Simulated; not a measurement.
**A hole started on a pair of O atoms pulled together in Li2O (Fm-3m)**

Question: is an added hole in Li2O (Fm-3m) a free carrier or a small polaron? The trial puts it on a pair of O atoms pulled together. The model is a cell of 81 host atoms; several levels of theory are compared, with their cost.

Program: an electronic-structure code. Level of theory: plane-wave PAW DFT, PBEsol+U; relaxation of all atoms of a supercell at fixed charge in a uniform background; PAW set soft_1. Results are calculated unless marked as measured.

### Step 1. Starting point

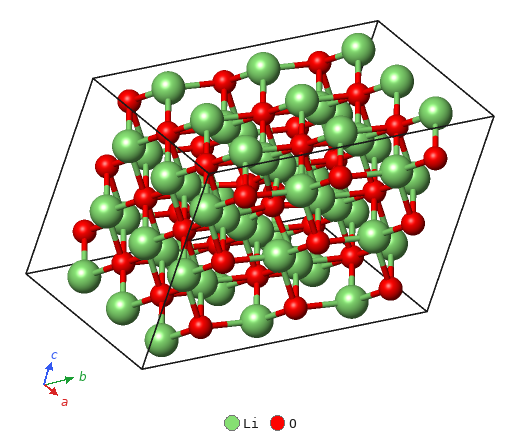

Start, viewed slightly off an axis; lithium green, oxygen red. Some periodic images of atoms are drawn too.

The cell holds 81 atoms: 54 Li and 27 O. Cell: a = 9.712 Å, b = 9.712 Å, c = 9.712 Å, α = 60.0°, β = 60.0°, γ = 60.0°. It derives from Li2O (space group Fm-3m). Nearest the centre at fractional (0.500, 0.333, 0.667): O72 at 1.05 Å, O45 at 1.05 Å, Li44 at 1.14 Å, Li31 at 1.14 Å, Li62 at 2.56 Å, Li34 at 2.56 Å, Li35 at 2.56 Å, Li7 at 2.56 Å. The cell carries charge +1.

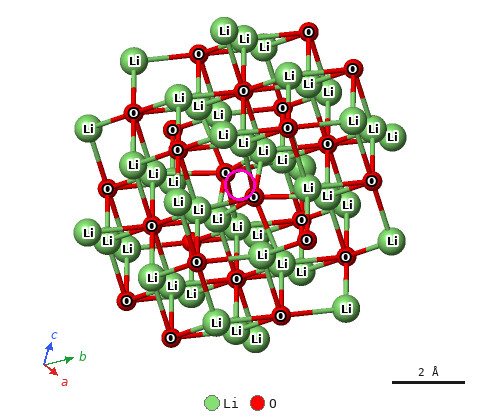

The atoms within 5 Å of the centre. A ring marks the centre wherever it is empty.

Screening for the image-charge correction: ε∞ = 2.94, ε0 = 7.44, from a response run on this crystal (DFPT, PBEsol) at that run's own cell.

The cell's shortest repeat is 9.7 Å.

The centre named in tables marks the trial (a pair of O atoms pulled together), and distances without another origin count from it. The distances above are those of the displaced start.

### Step 2. Relaxation with the hole, PBEsol+U (5 eV)

U stands in for exact exchange at the cost of a semilocal run. Since the answer hangs on its value, the start is relaxed again for each U. U acts on O p 5.0 eV, through orthogonalised atomic orbitals. A carrier doesn't trap itself from the perfect lattice, where equivalent sites compete, so the atoms around the trial site start displaced and the spin starts there. The total moment is locked to that of one carrier.

Input file qp1_M1_trap.U5relax/input.yaml:

```yaml
crystal:
  lattice:
    - [0.0, 6.86718926, 6.86718926]
    - [6.86718926, 0.0, 6.86718926]
    - [6.86718926, 6.86718926, 0.0]
  atoms:
    - { symbol: Li, position: [0.25, 0.25, 0.25] }
    - { symbol: Li, position: [0.083333, 0.083333, 0.083333] }
    - { symbol: O, position: [0.0, 0.0, 0.0] }
    - { symbol: Li, position: [0.25, 0.25, 0.583333] }
    - { symbol: Li, position: [0.083333, 0.083333, 0.416667] }
    - { symbol: O, position: [0.0, 0.0, 0.333333] }
    - { symbol: Li, position: [0.25, 0.25, 0.916667] }
    - { symbol: Li, position: [0.083333, 0.083333, 0.75] }
    - { symbol: O, position: [0.0, 0.0, 0.666667] }
    - { symbol: Li, position: [0.25, 0.583333, 0.25] }
    - { symbol: Li, position: [0.083333, 0.416667, 0.083333] }
    - { symbol: O, position: [0.0, 0.333333, 0.0] }
    - { symbol: Li, position: [0.25, 0.583333, 0.583333] }
    - { symbol: Li, position: [0.083333, 0.416667, 0.416667] }
    - { symbol: O, position: [0.0, 0.333333, 0.333333] }
    - { symbol: Li, position: [0.25, 0.583333, 0.916667] }
    - { symbol: Li, position: [0.083333, 0.416667, 0.75] }
    - { symbol: O, position: [0.0, 0.333333, 0.666667] }
    - { symbol: Li, position: [0.25, 0.916667, 0.25] }
    - { symbol: Li, position: [0.083333, 0.75, 0.083333] }
    - { symbol: O, position: [0.0, 0.666667, 0.0] }
    - { symbol: Li, position: [0.25, 0.916667, 0.583333] }
    - { symbol: Li, position: [0.083333, 0.75, 0.416667] }
    - { symbol: O, position: [0.0, 0.666667, 0.333333] }
    - { symbol: Li, position: [0.25, 0.916667, 0.916667] }
    - { symbol: Li, position: [0.083333, 0.75, 0.75] }
    - { symbol: O, position: [0.0, 0.666667, 0.666667] }
    - { symbol: Li, position: [0.583333, 0.25, 0.25] }
    - { symbol: Li, position: [0.416667, 0.083333, 0.083333] }
    - { symbol: O, position: [0.333333, 0.0, 0.0] }
    - { symbol: Li, position: [0.583333, 0.25, 0.583333] }
    - { symbol: Li, position: [0.416667, 0.083333, 0.416667] }
    - { symbol: O, position: [0.333333, 0.0, 0.333333] }
    - { symbol: Li, position: [0.583333, 0.25, 0.916667] }
    - { symbol: Li, position: [0.416667, 0.083333, 0.75] }
    - { symbol: O, position: [0.333333, 0.0, 0.666667] }
    - { symbol: Li, position: [0.583333, 0.583333, 0.25] }
    - { symbol: Li, position: [0.416667, 0.416667, 0.083333] }
    - { symbol: O, position: [0.333333, 0.333333, 0.0] }
    - { symbol: Li, position: [0.583333, 0.583333, 0.583333] }
    - { symbol: Li, position: [0.416667, 0.416667, 0.416667] }
    - { symbol: O, position: [0.333333, 0.333333, 0.333333] }
    - { symbol: Li, position: [0.583333, 0.583333, 0.916667] }
    - { symbol: Li, position: [0.416667, 0.416667, 0.75] }
    - { symbol: O, position: [0.392018, 0.333333, 0.666667], spin: 0.5 }
    - { symbol: Li, position: [0.583333, 0.916667, 0.25] }
    - { symbol: Li, position: [0.416667, 0.75, 0.083333] }
    - { symbol: O, position: [0.333333, 0.666667, 0.0] }
    - { symbol: Li, position: [0.583333, 0.916667, 0.583333] }
    - { symbol: Li, position: [0.416667, 0.75, 0.416667] }
    - { symbol: O, position: [0.333333, 0.666667, 0.333333] }
    - { symbol: Li, position: [0.583333, 0.916667, 0.916667] }
    - { symbol: Li, position: [0.416667, 0.75, 0.75] }
    - { symbol: O, position: [0.333333, 0.666667, 0.666667] }
    - { symbol: Li, position: [0.916667, 0.25, 0.25] }
    - { symbol: Li, position: [0.75, 0.083333, 0.083333] }
    - { symbol: O, position: [0.666667, 0.0, 0.0] }
    - { symbol: Li, position: [0.916667, 0.25, 0.583333] }
    - { symbol: Li, position: [0.75, 0.083333, 0.416667] }
    - { symbol: O, position: [0.666667, 0.0, 0.333333] }
    - { symbol: Li, position: [0.916667, 0.25, 0.916667] }
    - { symbol: Li, position: [0.75, 0.083333, 0.75] }
    - { symbol: O, position: [0.666667, 0.0, 0.666667] }
    - { symbol: Li, position: [0.916667, 0.583333, 0.25] }
    - { symbol: Li, position: [0.75, 0.416667, 0.083333] }
    - { symbol: O, position: [0.666667, 0.333333, 0.0] }
    - { symbol: Li, position: [0.916667, 0.583333, 0.583333] }
    - { symbol: Li, position: [0.75, 0.416667, 0.416667] }
    - { symbol: O, position: [0.666667, 0.333333, 0.333333] }
    - { symbol: Li, position: [0.916667, 0.583333, 0.916667] }
    - { symbol: Li, position: [0.75, 0.416667, 0.75] }
    - { symbol: O, position: [0.607982, 0.333333, 0.666667], spin: 0.5 }
    - { symbol: Li, position: [0.916667, 0.916667, 0.25] }
    - { symbol: Li, position: [0.75, 0.75, 0.083333] }
    - { symbol: O, position: [0.666667, 0.666667, 0.0] }
    - { symbol: Li, position: [0.916667, 0.916667, 0.583333] }
    - { symbol: Li, position: [0.75, 0.75, 0.416667] }
    - { symbol: O, position: [0.666667, 0.666667, 0.333333] }
    - { symbol: Li, position: [0.916667, 0.916667, 0.916667] }
    - { symbol: Li, position: [0.75, 0.75, 0.75] }
    - { symbol: O, position: [0.666667, 0.666667, 0.666667] }
  host:
    repeats: [3, 3, 3]
    atoms:
      - { symbol: Li, position: [0.75, 0.75, 0.75] }
      - { symbol: Li, position: [0.25, 0.25, 0.25] }
      - { symbol: O, position: [0.0, 0.0, 0.0] }
total_charge: 1
basis:
  ecutwfc: 420
  xc_grid: 2
hamiltonian:
  xc: pbesol
  hubbard:
    sites: [{ species: O, l: p, u_eff: 5.0 }]
    projectors: ortho-atomic
  pseudopotentials: { kind: paw, paw: { folder: soft_1 }, xc_functional: pbe }
kpoints:
  mp_grid: { grid: [1, 1, 1] }
magnetization:
  spin_polarized: true
  initial_magnetization: 1
  spin_locking: { lock_magnetization: hard }
scf:
  occupations: { method: fixed }
  max_iter: 100
output:
  forces: true
  charged_corrections:
    epsilon: 2.94
    static_epsilon: 7.44
    defect_position: [0.5, 0.333333, 0.666667]
relax:
  f_tol: 0.02
  max_steps: 60
  random_displacement: { amplitude: 0.02, seed: 9086 }
checkpoint:
  write: "../qp1_M1_trap.U5relax.run"
  compress: false
  write_wavefunctions: true
  write_every: 100000
```

Command:

```console
> dft run input.yaml --threads 4 --pin off --max-ram 9420MiB --backend cpu --events-out ev --progress --plain --runs-dir out
```

Numbers of over 12 decimals in the logs are rounded to 6 here.

Log:

```text
[... repeated set-up lines and file paths are left out, and long positions are rounded to six places ...]
Engine: dft, aarch64-unknown-linux-gnu
Pseudopotentials: kind: paw
Pseudopotential: Li, paw, valence charge 3, recommended cutoff 420 eV (normal), soft_1/Li.paw
Pseudopotential: O, paw, valence charge 6, recommended cutoff 420 eV (normal), soft_1/O.paw
Functional definition: PBEsol
  exchange = pbesol_x
  correlation = pbesol_c
Crystal: 81 atoms, lattice volume = 647.690 Å³
Basis set: ecut = 420 eV, 12627 PW (Γ), exchange–correlation on 144×144×144 points (8 copies of the dense FFT grid, shifted against one another)
Bands: 243, of which v1, the nominal top of the filled ones, is band 162 counted from 1 (161 counted from 0)
Symmetry: 1 space group operations
k-points: 1
Non-local potential: Li, projectors of the file, l = 0: 3, l = 1: 2, l = 2: 1
Non-local potential: O, projectors of the file, l = 0: 2, l = 1: 2, l = 2: 1
PAW form: soft (Blöchl's): semilocal exchange-correlation on the pseudo side does not see the compensation charge
PAW frozen core: O, regenerated for the run's functional, and the local potential with it (the file was generated under x = pbe(κ = 0.804, μ = 0.219515), c = pbe(β = 0.066725))
PAW one-centre angular grid: Li, 110 points (default); XC on 64 Gauss nodes
PAW one-centre angular grid: O, 110 points (default); XC on 64 Gauss nodes
Initial density: superposition of atomic densities (chi_scale 0.1, normalization cell, long waves kept (reshape's long-wave potential 0.16 eV rms))
Starting moments: Σ|m| = 1 μB on 2 of 81 sites
Initial wavefunctions: pseudopotential atomic-orbital guess
Functional: x = pbesol(κ = 0.804, μ = 0.123457), c = pbesol(β = 0.046)
SCF iter   1: F=—  HF=-26128.195584 eV  |F-HF|=—  |Δ(HF+E_count)|=         —  Δρ=2.86e-2 (↑2.65e-2 ↓2.86e-2)  dr2=1.66e1  dr2_m=2.02e-1  M=1.000 μB ∫|m|=1.121 μB  β_m=0.30  ethr=3.10e-3  ⟨swp⟩=4.0  Hψ=1488  notcnv=0  defer=148
preconditioner: auto → Resta (q_TF=auto, 2.430 Å⁻¹)  ε∞=2.8  [insulator: Δε(μ)=0.949 eV  Ē_g=16.061 eV  n_scr=168 (ndim 8)  ℏωp=21.4 eV  f_vac=0.000  ε∞_Penn≈2.8]
spin=Collinear: Resta preconditioning applied to the charge; magnetization (m = ρ↑ − ρ↓) channel mixes plain (no charge-response kernel on spin).
SCF iter   2: F=—  HF=-26140.887166 eV  |F-HF|=—  |Δ(HF+E_count)|=    1.27e1  Δρ=2.15e-2 (↑2.01e-2 ↓2.15e-2)  dr2=9.77e0  dr2_m=1.17e-1  M=1.000 μB ∫|m|=1.109 μB  β_m=0.65  ethr=3.10e-3  ⟨swp⟩=2.0  Hψ=508  notcnv=0  defer=157
SCF iter   3: F=—  HF=-26154.648826 eV  |F-HF|=—  |Δ(HF+E_count)|=    1.38e1  Δρ=4.39e-3 (↑4.39e-3 ↓4.29e-3)  dr2=3.98e-1  dr2_m=7.29e-4  M=1.000 μB ∫|m|=1.107 μB  β_m=0.71  ethr=3.02e-3  ⟨swp⟩=2.5  Hψ=647  notcnv=0  defer=154
SCF iter   4: F=—  HF=-26154.699082 eV  |F-HF|=—  |Δ(HF+E_count)|=   5.03e-2  Δρ=2.00e-3 (↑2.00e-3 ↓1.96e-3)  dr2=1.04e-1  dr2_m=1.69e-4  M=1.000 μB ∫|m|=1.104 μB  β_m=0.74  ethr=1.23e-4  ⟨swp⟩=3.0  Hψ=723  notcnv=0  defer=159
SCF iter   5: F=—  HF=-26154.722752 eV  |F-HF|=—  |Δ(HF+E_count)|=   2.37e-2  Δρ=5.25e-4 (↑4.14e-4 ↓5.25e-4)  dr2=5.13e-3  dr2_m=6.71e-5  M=1.000 μB ∫|m|=1.107 μB  β_m=0.78  ethr=3.23e-5  ⟨swp⟩=2.5  Hψ=558  notcnv=0  defer=159
SCF iter   6: F=—  HF=-26154.726347 eV  |F-HF|=—  |Δ(HF+E_count)|=   3.59e-3  Δρ=4.38e-4 (↑3.22e-4 ↓4.38e-4)  dr2=2.87e-3  dr2_m=6.00e-5  M=1.000 μB ∫|m|=1.107 μB  β_m=0.62  ethr=1.59e-6  ⟨swp⟩=2.0  Hψ=631  notcnv=0  defer=159
SCF iter   7: F=—  HF=-26154.726014 eV  |F-HF|=—  |Δ(HF+E_count)|=   3.33e-4  Δρ=7.61e-5 (↑6.79e-5 ↓7.61e-5)  dr2=7.65e-5  dr2_m=4.22e-6  M=1.000 μB ∫|m|=1.107 μB  β_m=0.80  ethr=8.88e-7  ⟨swp⟩=2.0  Hψ=631  notcnv=0  defer=159
SCF iter   8: F=—  HF=-26154.726147 eV  |F-HF|=—  |Δ(HF+E_count)|=   1.33e-4  Δρ=4.35e-5 (↑4.11e-5 ↓4.35e-5)  dr2=3.59e-5  dr2_m=1.62e-7  M=1.000 μB ∫|m|=1.107 μB  β_m=0.64  ethr=3.10e-9  ⟨swp⟩=4.0  Hψ=1147  notcnv=0
SCF iter   9: F=-26154.726143 eV  HF=-26154.726143 eV  |F-HF|=3.10e-7  |Δ(HF+E_count)|=   3.89e-6  Δρ=6.01e-6 (↑5.28e-6 ↓6.01e-6)  dr2=4.65e-7  dr2_m=4.07e-8  M=1.000 μB ∫|m|=1.107 μB  ethr=3.10e-9  ⟨swp⟩=1.0  Hψ=1047  notcnv=0
SCF 1 converged in 9 iterations: F = -26154.726143 eV  dr2 = 4.65e-7
  greatest PAW one-centre occupation: 1.001 electrons in one spin orbital (limit 2), on the Li atom at site 30 (counted from 0), in its partial waves of l = 0
relax step   1: F+E_penalty+E_count = -26154.72614318 eV  Δ(F+E_penalty+E_count) = +0.000e0 eV  max|allowed force component| = 5.098e0 eV/Å  Δτ_max = 0.0000 Å  (9 SCF iters, dr2 threshold 1.00e-5 eV, accepted)
[...]
relax step   2: F+E_penalty+E_count = -26156.64342008 eV  Δ(F+E_penalty+E_count) = -1.917e0 eV  max|allowed force component| = 2.906e0 eV/Å  Δτ_max = 0.0949 Å  (5 SCF iters, dr2 threshold 1.00e-4 eV, accepted)
relax step   3: F+E_penalty+E_count = -26157.72484693 eV  Δ(F+E_penalty+E_count) = -1.081e0 eV  max|allowed force component| = 9.408e-1 eV/Å  Δτ_max = 0.1675 Å  (8 SCF iters, dr2 threshold 1.00e-4 eV, accepted)
relax step   4: F+E_penalty+E_count = -26157.99232841 eV  Δ(F+E_penalty+E_count) = -2.675e-1 eV  max|allowed force component| = 4.763e-1 eV/Å  Δτ_max = 0.2000 Å  (10 SCF iters, dr2 threshold 9.28e-5 eV, accepted)
[...]
relax step  18: F+E_penalty+E_count = -26158.33740514 eV  Δ(F+E_penalty+E_count) = -1.371e-3 eV  max|allowed force component| = 3.471e-2 eV/Å  Δτ_max = 0.0182 Å  (14 SCF iters, dr2 threshold 9.24e-7 eV, accepted)
relax step  19: F+E_penalty+E_count = -26158.30951763 eV  Δ(F+E_penalty+E_count) = +2.789e-2 eV  max|allowed force component| = 1.942e-1 eV/Å  Δτ_max = 0.0949 Å  (16 SCF iters, dr2 threshold 1.20e-6 eV, rejected (line search))
relax step  20: F+E_penalty+E_count = -26158.33976916 eV  Δ(F+E_penalty+E_count) = -2.364e-3 eV  max|allowed force component| = 3.581e-2 eV/Å  Δτ_max = 0.0218 Å  (30 SCF iters, accepted)
relax step  21: F+E_penalty+E_count = -26158.34191535 eV  Δ(F+E_penalty+E_count) = -2.146e-3 eV  max|allowed force component| = 3.079e-2 eV/Å  Δτ_max = 0.0458 Å  (14 SCF iters, dr2 threshold 1.28e-6 eV, accepted)
relax step  22: F+E_penalty+E_count = -26158.34317792 eV  Δ(F+E_penalty+E_count) = -1.263e-3 eV  max|allowed force component| = 1.367e-2 eV/Å  Δτ_max = 0.0154 Å  (12 SCF iters, dr2 threshold 7.00e-7 eV, accepted)
[...]
relax step  23: F+E_penalty+E_count = -26158.34317804 eV  Δ(F+E_penalty+E_count) = -1.206e-7 eV  max|allowed force component| = 1.365e-2 eV/Å  Δτ_max = 0.0000 Å  (3 SCF iters, accepted)
NSCF: frozen V_eff on 1 k-points
the band table was solved once a step of the walk had ended and its energy, with any forces and stress, was formed, with the checks that follow a solve (1843 applications of the Hamiltonian). They found nothing against the state; [...]
SCF converged after 3 iterations
Magnetization: 1.0000 μB (162.0000 up, 161.0000 down)
Absolute magnetization: 1.0950 μB (∫|ρ↑−ρ↓|, with the PAW one-centre terms)
Spin contamination: 0.0031 ħ² per cell (⟨S²⟩ above its minimum at these occupations)
Per-site moments (μB) at R_I (Å): [(0.000117262, 0.816690), (-1.0569288304115182e-8, 0.810264), (-3.287125564401243e-5, 0.801010), [... 78 left out ...]
Free energy (F): -26158.343178 eV
Harris-Foulkes:  -26158.343178 eV  (|F-HF|=5.45e-9)
Internal energy: -26158.343178 eV  (E = F + TS)
E sigma→0 (E₀):  -26158.343178 eV
Fermi energy:    1.456912 (↑ 1.454014, ↓ 1.456912) eV
--- Per-component energies (eV) ---
  E_band       = -4828.999316
  E_kinetic    = 5561.409993
  E_local      = -15651.711977  (includes V_loc(G=0)·N_el)
  E_nonlocal   = 404.000622
  E_hartree    = 5201.148017
  E_xc         = -2440.008644
  E_vxc        = -3140.883840  (∫ρ·V_xc dr)
  E_hubbard    = 27.457830  (on-site DFT+U / exact-exchange correction)
  E_vhub       = -318.272973  (the Hubbard potential's part of the band-sum identity)
  E_paw        = -5481.022470  (= ΣΔE_a)
  E_vpaw       = -2085.875406  (= ΣTr[D̂ρ^β])
  E_aug_tail   = 0.037579  (compensation charges beyond the density's cutoff)
  E_ewald      = -13780.606903
  E_core_change = 0.952774  (= ΣΔE_core)
  E_smearing   = -0.000000  (= −TS)
  E_closure    = -0.000000  (closes the sum)
  E_deformation_potential = 17.755630  (in the stress; not in F)
  Σ components = -26158.343178   (vs F -26158.343178, Δ=0.00e0)
--- Forces (eV/Å), atoms counted from 1 ---
  atom   1  Li     0.00152397     0.01101054    -0.00383695
  atom   2  Li     0.00241897    -0.00101029    -0.00070191
  [... 4 atoms left out ...]
  atom   7  Li     0.00554583    -0.00515933    -0.00053398
  [... 23 atoms left out ...]
  atom  31  Li     0.00007114     0.00108918     0.00224000
  [... 2 atoms left out ...]
  atom  34  Li     0.00264041     0.01364723    -0.00833220
  atom  35  Li    -0.00670137    -0.00203879    -0.00131064
  [... 4 atoms left out ...]
  atom  40  Li     0.00209192    -0.00825224     0.01348711
  [... 3 atoms left out ...]
  atom  44  Li     0.00236481    -0.00540585    -0.00514810
  atom  45  O     -0.00134778     0.00254067     0.00225406
  [... 16 atoms left out ...]
  atom  62  Li    -0.00354149     0.00616826    -0.00723121
  [... 5 atoms left out ...]
  atom  68  Li    -0.00314987    -0.00730504     0.00529932
  [... 3 atoms left out ...]
  atom  72  O      0.00623275    -0.00069821    -0.00185038
  [... 9 atoms left out ...]
  max |Σ_I F_I| component: 8.03e-7 eV/Å
--- Charged-cell corrections in eV (Makov–Payne, q = +1.000 e, ε = 7.440) ---
  F (periodic)     = -26158.343178  (uncorrected; the corrections below are reported, never added to it)
  E_corr1          = +0.323047  (monopole, q²α_M/2εL)
  F Makov-Payne    = -26158.020131  (F + E_corr1; no measured alignment; for a localised charge, not one spread in a band: unchecked)
  no potential alignment in this run, which stands beside a crystal: run the host's input off dft write-host-input, and read the two finished runs by dft place-levels (neither reads a slab, a wire or a sheet, whose cell leaves a vacuum)
--- Band table (eV) ---
  k-point 0 ↑: bands = ["-39.5709", "-39.5631", "-39.4905", "-39.4871", [... 235 left out ...] "16.2646", "16.2973", "16.3050", "16.3089"]
  k-point 0 ↓: bands = ["-39.5670", "-39.5529", "-39.4923", "-39.4887", [... 235 left out ...] "16.2636", "16.2985", "16.3053", "16.3091"]
Occupation matrices written to <dir>
--- Relaxed structure (23 steps of the walk, 18 accepted, 0 SCFs on fresh bases) ---
  F+E_penalty+E_count = -26158.34317804 eV   max|allowed force component| = 1.365e-2 eV/Å
  atoms:
    - { symbol: Li, position: [0.250510, 0.249629, 0.250481] }
    - { symbol: Li, position: [0.082763, 0.081013, 0.084919] }
    [... 4 atoms left out ...]
    - { symbol: Li, position: [0.247119, 0.244012, 0.921236] }
    [... 23 atoms left out ...]
    - { symbol: Li, position: [0.579418, 0.243942, 0.577217] }
    [... 2 atoms left out ...]
    - { symbol: Li, position: [0.579458, 0.244726, 0.931743] }
    - { symbol: Li, position: [0.415077, 0.080893, 0.752751] }
    [... 4 atoms left out ...]
    - { symbol: Li, position: [0.579454, 0.598476, 0.577992] }
    [... 3 atoms left out ...]
    - { symbol: Li, position: [0.382313, 0.428314, 0.761578] }
    - { symbol: O, position: [0.334114, 0.333931, 0.667195] }
    [... 16 atoms left out ...]
    - { symbol: Li, position: [0.753399, 0.068501, 0.755653] }
    [... 5 atoms left out ...]
    - { symbol: Li, position: [0.753412, 0.422399, 0.401737] }
    [... 3 atoms left out ...]
    - { symbol: O, position: [0.666528, 0.333466, 0.666699] }
    [... 9 atoms left out ...]
```

Run time: 3.9 min. Hardware: 4 threads of Arm Neoverse V2, shared host; peak memory 1.3 GiB; 15 min of CPU time.

[end of part 1 of 3]

[Logs are printed without paths, hosts, clocks, repeated set-up lines and the standing remarks that a program may print on its own settings, such as how far it seeks lower states.]

[Hosts, paths, dates, database ids (printed as entryN), source tags and the programs' standing remarks are cut or masked in the printed files.]

[For some hosts the program warned that the k-mesh of the response run may be too coarse for force constants and the static dielectric constant; such warnings are not shown here.]
